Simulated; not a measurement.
# CdCu2GeSe4 (I-42m): the dielectric response by several routes

Aim: the electronic dielectric constant of CdCu2GeSe4 (I-42m) by perturbation theory, a sum over states and the RPA step of G0W0.

Calculated with an electronic-structure code; linear response on r2SCAN, plane waves, PAW.

In doubt: the program warns that the response may not be converged on this k-mesh (step 2), which bears on dielectric and field responses; one-shot GW on d or f shells is unsure (step 4), so the values of those runs are not to be relied on.

## Step 1: The starting structure

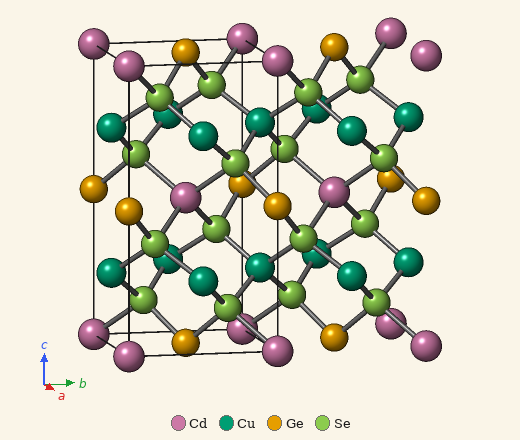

The cell as given, slightly off an axis (cadmium pink, copper teal, germanium orange, selenium green). 1×2×1 cells are drawn. This picture shows the conventional cell, with its axes. Bonds to atoms that aren't drawn are left out. Some periodic images of atoms are drawn too.

The cell and positions come from the Crystallography Open Database and are kept as given unless a step says otherwise.

## Step 2: Response to a homogeneous field

The response to a uniform field gives ε∞, a yardstick for the screening that GW builds on its mesh.

This step: dielectric response by perturbation theory, r2SCAN, plane waves, PAW; PAW set soft_1.

input.yaml reads:

```yaml
crystal:
  lattice:
    - [-2.8741, 2.8741, 5.52665]
    - [2.8741, -2.8741, 5.52665]
    - [2.8741, 2.8741, -5.52665]
  atoms:
    - { symbol: Cd, position: [0.0, 0.0, 0.0] }
    - { symbol: Cu, position: [0.25, 0.75, 0.5] }
    - { symbol: Cu, position: [0.75, 0.25, 0.5] }
    - { symbol: Ge, position: [0.5, 0.5, 0.0] }
    - { symbol: Se, position: [0.4042, 0.4042, 0.541] }
    - { symbol: Se, position: [0.5958, 0.1368, 0.0] }
    - { symbol: Se, position: [0.8632, 0.8632, 0.459] }
    - { symbol: Se, position: [0.1368, 0.5958, 0.0] }
kpoints:
  mp_grid: { grid: [6, 6, 6] }
hamiltonian:
  xc: r2scan
  pseudopotentials: { kind: paw, paw: { folder: soft_1 } }
scf:
  occupations: { method: fixed }
dielectric: {}
```

On the command line:

```bash
dft run input.yaml --threads 24 --pin off --max-ram 82944MiB --backend cuda --events-out ev --progress --plain --runs-dir out --devices 1 --max-vram 78GiB
```

Numbers of over 12 decimals in the logs are rounded to 6 here.

Output:

```text
GPUs: using 1 of 1 available (devices: 1).
Engine: dft, aarch64-unknown-linux-gnu
Pseudopotentials: kind: paw
Pseudopotential: Cd, paw, valence charge 20, recommended cutoff 500 eV (meta_gga), soft_1/Cd.paw
Pseudopotential: Cu, paw, valence charge 19, recommended cutoff 500 eV (meta_gga), soft_1/Cu.paw
Pseudopotential: Ge, paw, valence charge 14, recommended cutoff 500 eV (meta_gga), soft_1/Ge.paw
Pseudopotential: Se, paw, valence charge 16, recommended cutoff 500 eV (meta_gga), soft_1/Se.paw
Functional definition: r2SCAN
  parameter k0 = 0.174
  parameter k1 = 0.065
  parameter a1 = 4.9479
  exchange = r2scan_x(k0 = k0, k1 = k1, a1 = a1)
  correlation = r2scan_c
[...]
Crystal: 8 atoms, lattice volume = 182.610 Å³
Basis set: ecut = 500 eV, 4661 PW (Γ), exchange–correlation on 216×216×216 points (64 copies of the dense FFT grid, shifted against one another)
Bands: 82, of which v1, the nominal top of the filled ones, is band 68 counted from 1 (67 counted from 0)
Symmetry: 8 space group operations
k-points: 112 of 216 (irreducible under 1 space group operation, time reversal used)
Non-local potential: Cd, projectors of the file, l = 0: 3, l = 1: 2, l = 2: 2, l = 3: 1
Non-local potential: Cu, projectors of the file, l = 0: 3, l = 1: 2, l = 2: 3, l = 3: 1
Non-local potential: Ge, projectors of the file, l = 0: 2, l = 1: 2, l = 2: 3, l = 3: 1
Non-local potential: Se, projectors of the file, l = 0: 2, l = 1: 2, l = 2: 3, l = 3: 1
PAW form: soft (Blöchl's): semilocal exchange-correlation on the pseudo side does not see the compensation charge
PAW frozen core: Cd, regenerated for the run's functional (the file was generated under x = pbe(κ = 0.804, μ = 0.219515), c = pbe(β = 0.066725))
PAW frozen core: Cu, regenerated for the run's functional (the file was generated under x = pbe(κ = 0.804, μ = 0.219515), c = pbe(β = 0.066725))
PAW frozen core: Ge, regenerated for the run's functional (the file was generated under x = pbe(κ = 0.804, μ = 0.219515), c = pbe(β = 0.066725))
PAW frozen core: Se, regenerated for the run's functional (the file was generated under x = pbe(κ = 0.804, μ = 0.219515), c = pbe(β = 0.066725))
PAW one-centre angular grid: Cd, 590 points (default); XC on 160 Gauss nodes
PAW one-centre angular grid: Cu, 590 points (default); XC on 160 Gauss nodes
PAW one-centre angular grid: Ge, 590 points (default); XC on 160 Gauss nodes
[...]
Initial density: superposition of atomic densities (chi_scale 0.1, normalization cell, long waves kept (reshape's long-wave potential 0.02 eV rms))
Initial wavefunctions: pseudopotential atomic-orbital guess
[...]
Functional: x = r2scan, c = r2scan; τ floored in thin density (d = 2e-4 eV/Å³)
SCF iter   1: F=—  HF=-47750.953346 eV  |F-HF|=—  |Δ(HF+E_count)|=         —  Δρ=6.11e-2  dr2=6.20e0  dr2_τ=1.33e-2  ethr=3.10e-3  ⟨swp⟩=4.9  Hψ=26731  notcnv=0  defer=1332
preconditioner: auto → Resta (q_TF=auto, 2.598 Å⁻¹)  ε∞=4.6  [insulator: Δε(μ)=0.503 eV  Ē_g=11.366 eV  n_scr=60 (ndim 8)  ℏωp=21.6 eV  f_vac=0.093  ε∞_Penn≈4.6]
SCF iter   2: F=—  HF=-47749.832463 eV  |F-HF|=—  |Δ(HF+E_count)|=    1.12e0  Δρ=4.18e-2  dr2=1.85e0  dr2_τ=4.19e-2  ethr=3.10e-3  ⟨swp⟩=2.8  Hψ=17950  notcnv=0  defer=1114
[...]
SCF iter  15: F=-47749.548201 eV  HF=-47749.548201 eV  |F-HF|=1.46e-11  |Δ(HF+E_count)|=  2.18e-11  Δρ=1.79e-7  dr2=7.83e-11  dr2_τ=1.10e-12  ethr=1.00e-12  ⟨swp⟩=10.1  Hψ=37587  notcnv=0
SCF 1 converged in 15 iterations: F = -47749.548201 eV  dr2 = 7.83e-11
  greatest PAW one-centre occupation: 1.002 electrons in one spin orbital (limit 2), on the Cu atom at site 2 (counted from 0), in its partial waves of l = 0
the response reads at least the filled bands of the reference SCF and the lowest empty band at each k-point, and that SCF's band table does not vouch for those bands. The notice of the band table in this run's record says why
[...]
NSCF: frozen V_eff on 1 k-points
[...]
NSCF: frozen V_eff on 1 k-points
[...]
NSCF: frozen V_eff on 1 k-points
[...]
NSCF: frozen V_eff on 1 k-points
[...]
SCF 1 converged in 7 iterations: F = -47749.322991 eV  dr2 = 1.37e-8
[...]
SCF converged after 15 iterations
[...]
k-point 1: bands = ["-106.8250", "-106.8250", "-96.9410", "-62.7004", "-62.7003", "-62.7003", "-62.7003", "-62.6378", "-62.6378", "-57.1199", "-57.0760", "-57.0760", "-40.3092", "-40.3092", "-40.3089", "-40.3089", "-40.2762", "-40.2762", "-40.2758", "-40.2758", "-40.2559", "-40.2559", "-40.2559", "-40.2557", "-40.1580", "-40.1579", "-40.1578", "-40.1577", "-40.1576", "-40.1575", "-40.1575", "-40.1575", "-17.6862",  [...]
  k-point 2: bands = ["-106.8250", "-106.8250", "-96.9410", "-62.7004", "-62.7004", "-62.7003", "-62.7003", "-62.6378", "-62.6378", "-57.1199", "-57.0760", "-57.0760", "-40.3093", "-40.3091", "-40.3089", "-40.3089", "-40.2762", "-40.2762", "-40.2758", "-40.2758", "-40.2559", "-40.2559", "-40.2559", "-40.2557", "-40.1579", "-40.1579", "-40.1578", "-40.1578", "-40.1576", "-40.1576", "-40.1575", "-40.1575", "-17.6862",  [...]
  k-point 111: bands = ["-106.8250", "-106.8250", "-96.9409", "-62.7004", "-62.7004", "-62.7003", "-62.7003", "-62.6378", "-62.6378", "-57.1199", "-57.0760", "-57.0760", "-40.3095", "-40.3089", "-40.3089", "-40.3089", "-40.2763", "-40.2761", "-40.2758", "-40.2758", "-40.2560", "-40.2559", "-40.2559", "-40.2557", "-40.1580", "-40.1580", "-40.1577", "-40.1577", "-40.1577", "-40.1575", "-40.1575", "-40.1574", "-17.6861" [...]
--- Dielectric response (ions clamped): 3 representative field directions + reference, inside a basis on a mesh of 1200 k-points (Σ response iterations 21) ---
  ε∞ (high-frequency dielectric tensor):
       10.826994     0.000000     0.000000
        0.000000    10.826994     0.000000
        0.000000     0.000000    11.419099
  Born effective charges Z* (e; rows j = field, columns β = displacement):
    site 0:
         2.66052    0.00000    0.00000
        -0.00000    2.66052    0.00000
        -0.00000    0.00000    1.89954
    site 1:
         1.06398   -0.36871    0.00000
         0.36871    1.06398    0.00000
        -0.00000    0.00000    0.87987
    site 2:
         1.06398    0.36871   -0.00000
        -0.36871    1.06398    0.00000
        -0.00000    0.00000    0.87987
    site 3:
         2.52028    0.00000   -0.00000
        -0.00000    2.52028   -0.00000
        -0.00000   -0.00000    2.88029
    site 4:
        -1.82719   -0.72021   -0.02784
        -0.72021   -1.82719   -0.02784
         0.15153    0.15153   -1.63489
    site 5:
        -1.82719    0.72021    0.02784
         0.72021   -1.82719   -0.02784
        -0.15153    0.15153   -1.63489
    site 6:
        -1.82719   -0.72021    0.02784
        -0.72021   -1.82719    0.02784
        -0.15153   -0.15153   -1.63489
    site 7:
        -1.82719    0.72021   -0.02784
         0.72021   -1.82719    0.02784
         0.15153   -0.15153   -1.63489
  Z* charge neutrality: 2.800e-2 e pre-enforcement
  solved inside a basis spanned on kpoints, on 10×10×12 k-points, which do not settle them: ε∞ is read to err by 6.0e0, Z* by 1.7e0 e (field_mesh: kpoints solves on kpoints); Z* is corrected for what the basis lacks
```

Wall time 74 s (1 × NVIDIA GB200 (shared by 2 runs) with 24 threads of Arm Neoverse V2, shared host); peak memory 16 GiB; 16 min of CPU time.

Reading the cycles: dr2 is the Hartree energy of the density residual (eV), the measure of convergence; HF is the Harris–Foulkes estimate of the energy, which meets the free energy F at convergence.

Numbers from this step:

| Quantity | Value |
| --- | --- |
| stated error of ε∞ | 6 |

One over ε∞ averages 0.09, well under the quarter of exact exchange in PBE0, which by this rule of thumb may open the gap too far.

High-frequency dielectric tensor:

```
10.83  0.00  0.00
 0.00 10.83  0.00
 0.00  0.00 11.42
```

Born effective charge (e), principal values of the symmetric part by kind of site:

```
atom  atoms with these values    low  middle   high   mean
 Cd1                        1   1.90    2.66   2.66   2.41
 Cu2                        2   0.88    1.06   1.06   1.00
 Ge4                        1   2.52    2.52   2.88   2.64
 Se5                        4  -2.56   -1.63  -1.11  -1.76
```

In full for Ge4:

```
2.52 0.00 0.00
0.00 2.52 0.00
0.00 0.00 2.88
```

## Step 3: Independent-particle spectrum

The independent-particle spectrum shows where the oscillator strength lies, before excitons and local fields.

This step: independent-particle optics on r2SCAN, plane waves, PAW; PAW set soft_1.

input.yaml, as its differences from that of step 2:

```diff
@@ -21,2 +21,4 @@
   occupations: { method: fixed }
-dielectric: {}
+  n_extra_bands: 125
+output:
+  optics: { e_range: [0, 25], de: 0.1, sigma: 0.2 }
```

Output:

```text
[...]
GPUs: using 1 of 1 available (devices: 1).
[...]
concurrent solve slots: 15 of 24 are kept, ahead of what memory takes: no pass of the eigensolver takes more rounds on 15
[...]
Crystal: 8 atoms, lattice volume = 182.610 Å³
Basis set: ecut = 500 eV, 4661 PW (Γ), exchange–correlation on 216×216×216 points (64 copies of the dense FFT grid, shifted against one another)
Bands: 193, of which v1, the nominal top of the filled ones, is band 68 counted from 1 (67 counted from 0)
[... 1 set-up line as in the run before ...]
[...]
k-points: 30 of 216 (time reversal used)
[...]
SCF iter   1: F=—  HF=-47750.956275 eV  |F-HF|=—  |Δ(HF+E_count)|=         —  Δρ=6.12e-2  dr2=6.24e0  dr2_τ=1.34e-2  ethr=3.10e-3  ⟨swp⟩=4.3  Hψ=18857  notcnv=0  defer=3623
[...]
SCF iter   5: F=—  HF=-47749.551093 eV  |F-HF|=—  |Δ(HF+E_count)|=   7.76e-3  Δρ=4.96e-3  dr2=3.21e-2  dr2_τ=2.68e-4  ethr=1.02e-4  ⟨swp⟩=2.0  Hψ=3076  notcnv=0  defer=3682
[...]
SCF 1 converged in 15 iterations: F = -47749.548201 eV  dr2 = 4.08e-13
[...]
SCF converged after 15 iterations
[...]
```

Run time: 35 s. Hardware: 1 × NVIDIA GB200 (shared by 2 runs) with 24 threads; peak memory 6.2 GiB; 8 min of CPU time.

This step gave:

```
ε∞ without local fields (xx, yy, zz)                                   : 11.49, 11.49, 12.94
electrons in the f-sum (xx, yy, zz)                                    : 56.99, 56.99, 57.00
bands in the explicit sum (the static value is completed to all bands) : 193
```

The sum gives ε∞ = 11.49 and 12.94 without local fields.

The ε₂ has structure finer than the step of the table below, so its rows give means over 1 eV, whole bins alone (the curve runs from 0 to 25 eV). Peaks (eV: height): xx=yy 1.7: 5.91, 4.1: 8.99, 5.4: 9.97; zz 1.8: 9.09, 4.3: 11.3, 6.9: 9.52.

Independent particles, no local fields, Gaussian width 0.2 eV. Table of ε₂ by photon energy; means over each step:

| photon energy (eV) | xx=yy | zz |
| --- | --- | --- |
| 1 | 2.79 | 3.38 |
| 2 | 4.46 | 6.98 |
| 3 | 4.68 | 5.49 |
| 4 | 7.97 | 8.97 |
| 5 | 8.06 | 6.21 |
| 6 | 8.05 | 6.81 |
| 7 | 6.79 | 8.36 |
| 8 | 5.52 | 5.59 |
| 9 | 4.19 | 3.65 |
| 10 | 2.83 | 2.36 |
| 11 | 1.96 | 1.92 |
| 12 | 1.42 | 1.56 |
| 13 | 1.08 | 1.03 |
| 14 | 0.875 | 0.921 |
| 15 | 0.770 | 0.780 |
| 16 | 0.647 | 0.691 |
| 17 | 0.574 | 0.571 |
| 18 | 0.533 | 0.486 |
| 19 | 0.472 | 0.451 |
| 20 | 0.381 | 0.412 |
| 21 | 0.310 | 0.342 |
| 22 | 0.308 | 0.337 |
| 23 | 0.284 | 0.287 |
| 24 | 0.257 | 0.250 |

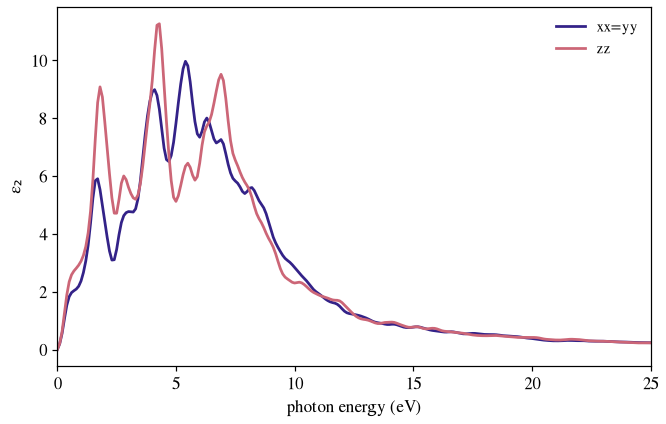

ε₂ against photon energy.

Independent particles, no local fields, Gaussian width 0.2 eV. Loss function against photon energy; read off at these points:

```csv
photon energy (eV),xx=yy,zz
0.0,0,0
2.0,0.0637,0.0720
4.0,0.0694,0.0638
6.0,0.129,0.111
8.0,0.181,0.161
10.0,0.261,0.324
12.0,0.440,0.444
14.0,0.965,0.943
16.0,1.52,1.36
17.7,1.75,1.97
18.0,1.80,1.91
19.7,1.95,1.67
20.0,1.93,1.63
22.0,1.16,1.28
24.0,0.830,0.846
```

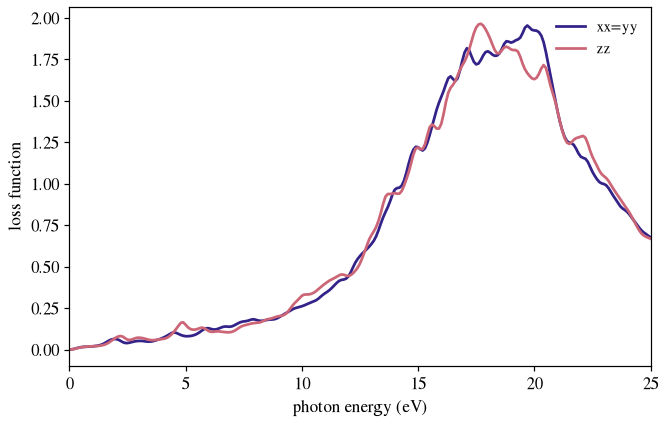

Loss function against photon energy.

## Step 4: RPA screening from the G0W0 run

Now the one-shot GW correction: screening in the RPA, then the self-energy of the levels asked for. This step takes PAW set soft_1 files.

This step: G0W0 on r2SCAN, plane waves, PAW; PAW set soft_1.

input.yaml, as its differences from that of step 3:

```diff
@@ -15,3 +15,3 @@
 kpoints:
-  mp_grid: { grid: [6, 6, 6] }
+  mp_grid: { grid: [4, 4, 4] }
 hamiltonian:
@@ -21,4 +21,7 @@
   occupations: { method: fixed }
-  n_extra_bands: 125
-output:
-  optics: { e_range: [0, 25], de: 0.1, sigma: 0.2 }
+gw:
+  n_empty_bands: 919
+  ecut_chi: 170.0
+  qp_bands: [v2, c2]
+  qp_kpoints: band_edges
+  screening: { model: contour_deformation }
```

Output:

```text
GPUs: using 1 of 1 available (devices: 1).
[...]
Crystal: 8 atoms, lattice volume = 182.610 Å³
Basis set: ecut = 500 eV, 4661 PW (Γ), exchange–correlation on 216×216×216 points (64 copies of the dense FFT grid, shifted against one another)
Bands: 82, of which v1, the nominal top of the filled ones, is band 68 counted from 1 (67 counted from 0)
[... 1 set-up line as in the run before ...]
[...]
k-points: 13 of 64 (time reversal used)
[...]
1    69      9.9809   -13.3802    -3.3532   -16.8546  0.7036    10.1039    10.1021  root
     1    70     11.2494   -10.3412    -3.9793   -14.3724  0.7098    11.3015    11.3012  root
[...]
9    67      7.7139   -34.2926     5.8398   -28.4080  0.6234     7.6689     7.6691  root
     9    68      8.2378   -33.4217     5.1587   -28.2034  0.6457     8.1778     8.1782  root
     9    69     10.3416   -15.5788    -3.0180   -18.7799  0.6922    10.5294    10.5246  root
     9    70     11.1945    -9.4563    -3.7894   -13.2367  0.7144    11.1856    11.1856  root
[key lines of the parts left out:]
SCF converged after 13 iterations
```

Elapsed: 96 s, on 1 × NVIDIA GB200 (shared by 2 runs) with 24 threads; peak memory 5.2 GiB; 3.7 min of CPU time.

This step gave:

| Item | Value |
| --- | --- |
| bands summed | 987 |
| RPA ε∞ on this mesh (eigenvalues) | 85.07, 85.07, 93.91 |
| plane waves in the screening matrix | 935 |
| G0W0 gap on the mesh | 0.3292 eV |
| k of the valence top | 0, 0, 0 |
| k of the conduction bottom | 0, 0, 0 |
| starting gap on the mesh | 0.2433 eV |
| least direct G0W0 gap on the computed points | 0.3292 eV |

The gap on the mesh goes from 0.24 eV to 0.33 eV, a correction of +0.09 eV. Between the two edge states, bare exchange in place of the xc potential would open the gap by 7.95 eV, and correlation takes back 7.86 eV.

Mean over the mesh in bins of 0.25 1/Å. The static inverse dielectric function, diagonal by length of q+G:

```csv
length of q+G (Å⁻¹),"static inverse dielectric function, diagonal"
0.30,0.146
0.75,0.273
1.25,0.426
1.75,0.572
2.26,0.693
2.77,0.779
3.25,0.839
3.75,0.887
4.25,0.922
4.75,0.946
5.26,0.962
5.75,0.974
6.25,0.982
6.65,0.987
```

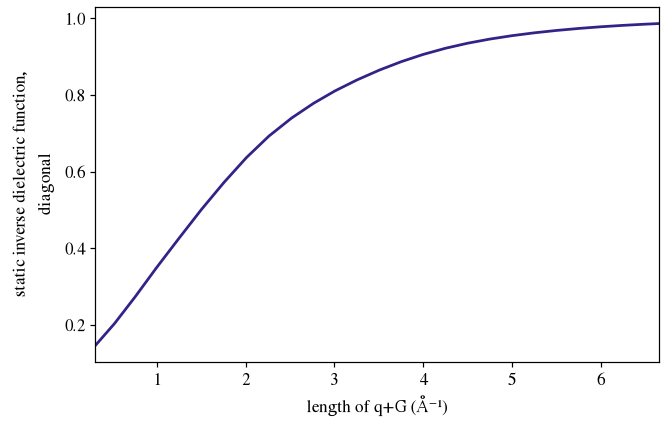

Static inverse dielectric function, diagonal against length of q+G.

## Step 5: The values together

Times are wall times on 1 × NVIDIA GB200 (shared by 2 runs) with 24 threads of Arm Neoverse V2, shared host, good to a factor of about two.

| method | mesh | ε∞, low | middle | high | mean | time |
| --- | --- | --- | --- | --- | --- | --- |
| perturbation theory (local fields and xc kernel) | 6×6×6 (response on 1200 points) | 10.83 | 10.83 | 11.42 | 11.02 | 74 s |
| sum over states (no local fields) | 6×6×6 | 11.49 | 11.49 | 12.94 | 11.97 | 35 s |
| RPA with local fields, on the GW mesh | 4×4×4 | 85.07 | 85.07 | 93.91 | 88.02 | 96 s |

## Step 6: Results

```
perturbation theory (local fields and xc kernel) : 10.83, 10.83, 11.42
sum over states (no local fields)                : 11.49, 11.49, 12.94
RPA with local fields, on the GW mesh            : 85.07, 85.07, 93.91
```

In words: Mean Born effective charge: Cd1 2.41, Cu2 1.00, Ge4 2.64, Se5 -1.76 e. Distinct peaks of the ε₂ (xx=yy) stand at 1.7, 4.1 and 5.4 eV; the one at 5.4 eV is strongest. The loss function (xx=yy) has its highest peak at 19.7 eV. The sum without local fields gives 11.97 in the mean against 11.02 by perturbation theory; local fields lower ε∞ and the xc kernel gives part of it back, though the sum also carries the error of its own mesh. The RPA values on the 4×4×4 mesh average 7.98 times those of perturbation theory (means 88.02 and 11.02). Without the xc kernel RPA should lie a little lower; it lies higher here. Perturbation theory sums its response on a denser mesh of its own, so the coarser sum of the GW run is the likely cause. r2SCAN usually puts the gap too low, which tends to raise ε∞. Ions are clamped, so the lattice part of the static constant is not in these numbers.

[Paths, hosts, dates, memory and timing lines, banners, echoed tables and standing remarks are left out of the program output.]

[Logs are printed without paths, hosts, clocks, repeated set-up lines and the standing remarks that a program may print on its own settings, such as how far it seeks lower states.]

[Runs of the session that timed out or met a known fault of the program may be left out.]

[Cells called generated may have been cut or substituted from an entry of the Crystallography Open Database or the Materials Project.]

[Hosts, paths, dates, database ids (printed as entryN), source tags and the programs' standing remarks are cut or masked in the printed files.]
